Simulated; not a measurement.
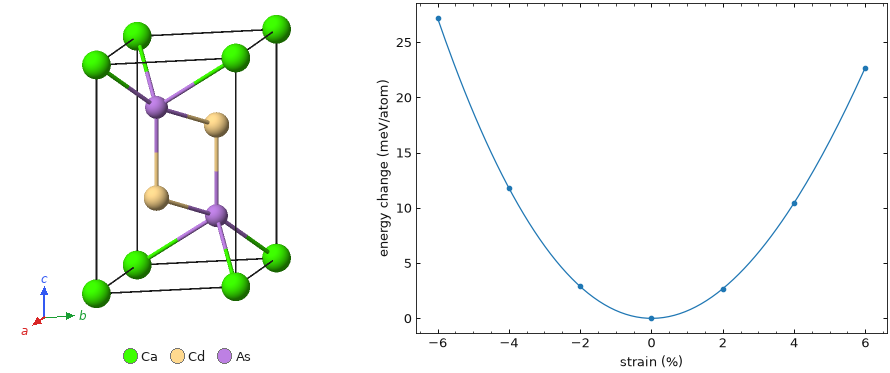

The picture above shows the energy change against strain for CaCd₂As₂, space group P-3m1 (No. 164). The cell is drawn beside the plot.

Starting cell:
```
CELL_PARAMETERS angstrom
4.40804 0.00000 0.00000
-2.20402 3.81747 0.00000
0.00000 0.00000 7.19432
ATOMIC_POSITIONS crystal
Ca 0.00000 0.00000 0.00000
Cd 0.33333 0.66667 0.63384
Cd 0.66667 0.33333 0.36616
As 0.33333 0.66667 0.23737
As 0.66667 0.33333 0.76263
```

Computed with an electronic-structure code: energy, stress and cell of a relaxed crystal along a series of strains, atoms and what the cell freedom names relaxed within the symmetry; stress is positive in compression; plane waves with PAW datasets, Γ-centred k mesh; energies extrapolated to zero smearing. Level: r2SCAN, no spin polarisation.

wave cutoff 500 eV; k mesh 6×6×4; occupations Gaussian; smearing width 0.02 eV; strain kind uniaxial along a; cell freedom lengths b and c free, angles held.

From this curve and the settings, what does the calculation give for the band gap, volume change and c/a at the same points?

The band gap stays open and runs from 0.427 eV at strain −6 % to 0.395 eV at 6 %, with its largest value, 0.769 eV, at 0 %. The volume change rises from −2.81 % at strain −6 % to 3.01 % at 6 %. The c/a falls from 1.7633 at strain −6 % to 1.5198 at 6 %.

| strain (%) | band gap (eV) | volume change (%) | c/a |
| --- | --- | --- | --- |
| −6 | 0.427 | −2.81 | 1.7633 |
| −4 | 0.585 | −1.88 | 1.7173 |
| −2 | 0.699 | −0.96 | 1.6734 |
| 0 | 0.769 | 0.00 | 1.6321 |
| 2 | 0.669 | 0.98 | 1.5926 |
| 4 | 0.538 | 1.98 | 1.5552 |
| 6 | 0.395 | 3.01 | 1.5198 |

Limits of the calculation: a crossing between the sampled k points may be missed; coarse k mesh.

Wall time of the runs with 5 atoms in the input: r2SCAN single point, 20 s; r2SCAN cell relaxation (6 runs), 3.5 to 6.4 min each. They ran on one thread of Arm Neoverse V1. Launch command: `dft run input.yaml --threads 1 --pin off --max-ram 2560MiB --backend cpu --events-out ev --progress --plain --runs-dir out`. Each time covers all that its run computed. The hosts were shared, and the program was a development build.
